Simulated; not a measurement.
# Surface bands of Mg(100)

A slab of Mg (space group P6₃/mmc) with (100) faces, 12 atomic planes thick (a = 3.209 Å and b = 5.210 Å in the plane). Dots are coloured by the share of each state in the outer layers of the two faces and the vacuum beyond; lines join the levels by number. Taken from a PBEsol calculation by the program (a plane-wave cutoff of 420 eV and 12 × 8 × 1 k-points). Zero is the Fermi level.

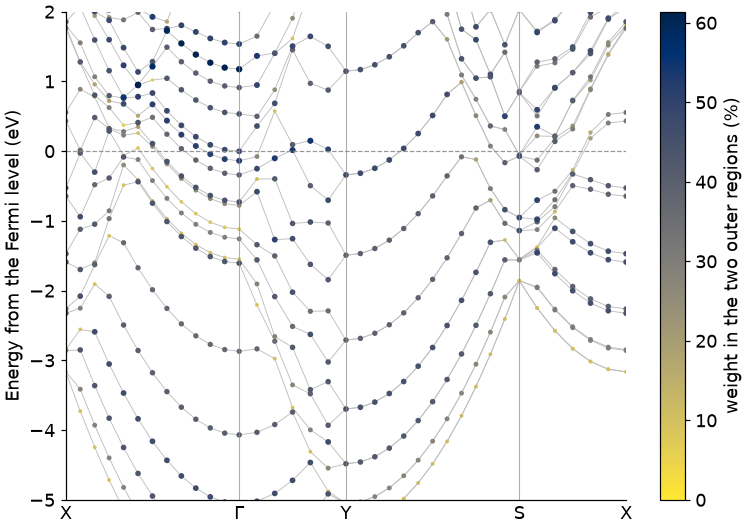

Some levels at the labelled points lean to the surface, such as the one at 1.17 eV at Γ with 61 % in the outer regions and 8 % in the middle one.

| point | energy (eV) | weight in the two outer regions (%) | weight in the middle region (%) |
| --- | --- | --- | --- |
| Γ | 1.17 | 61 | 8 |

In a film of 12 planes a surface state's tails reach the middle, and a standing wave with a node there has little weight in it, so the two are hard to tell apart. For comparison, half of all levels shown have more than 40 % of their weight in the outer regions and more than 19 % in the middle one.

Bulk bands come out as bundles of lines, one for each standing wave across the film, where a thick crystal would show a filled area. Spin–orbit coupling is left out.

Run time: 43 s on 4 threads of Arm Neoverse V1, shared host (SCF, states at listed k-points, fields at the nuclei and DOS, PBEsol, Mg, 12 atoms, k-mesh 12×8×1, cutoff 420 eV).
